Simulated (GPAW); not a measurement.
A computed N K-edge spectrum of one site in a crystal of N and Nb, with its zero at a photon energy of about 395.0 eV (raw 402.7 eV, less 7.8 eV of added terms; LDA puts this hole about 4 eV below PBE, itself good to a few eV). Method: GPAW, LDA, excited-electron core hole (neutral cell) in a small cell, dipole transitions, broadening that rises with energy.

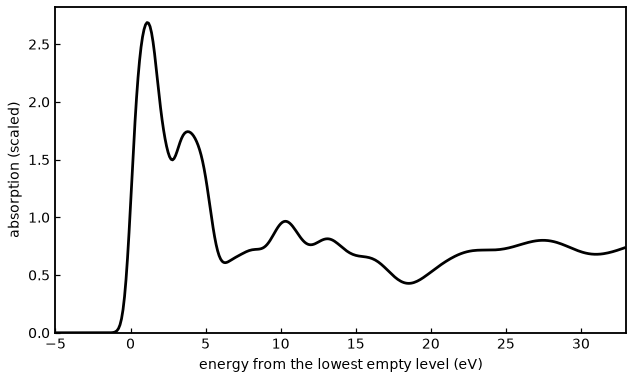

Energy from the lowest empty level; intensity scaled to a mean of 1 over the first 20 eV.

**Question.** What surroundings does the absorber have?

A K edge sees empty p states; the first features are N p mixed into the empty d states of the Nb neighbours, and the broad ones above probably into the cations' higher empty bands. It is atom 3 of Nb2N (P-3m1), with 6 Nb at 2.18 Å (octahedral, site symmetry -3m). Its main maxima below 24 eV lie at 1.1 eV (2.69), 3.8 eV (1.74) and 10.3 eV (0.97). A near-edge spectrum doesn't fix the structure by itself; it is matched against candidates. The holes are only 5.5 Å apart, so the shape is probably not converged with cell size; no larger cell was run here. The mesh is coarse (0.23 Å⁻¹ between points), so small maxima may be mesh ripples. The structure is a computed Materials Project entry and may be a hypothetical form.

Measured cost of the runs behind these results (GPAW, LDA, Nb2N, cutoff 500 eV), all on 4 MPI ranks of Intel Xeon 6975P-C (Granite Rapids), shared host:

| run | atoms | k-mesh | spectrum's k-mesh | empty bands | core hole | wall time |
| --- | --- | --- | --- | --- | --- | --- |
| SCF | 3 | 9×9×5 | – | – | – | 8.8 s |
| core-level spectrum | 9 | 5×5×5 | 6×6×6 | 108 | XCH | 3 min |

[Hosts, paths, dates, database ids (printed as entryN), source tags and the programs' standing remarks are cut or masked in the printed files.]

[Lists of maxima count a maximum above −3 eV only where it reaches 4 % of the highest in the window and stands out from its surroundings by 2 % of it (1.5 % where it reaches 55 %); shoulders and weaker maxima are passed over, and of the rest the first, up to two pre-edge ones and the few strongest are named.]
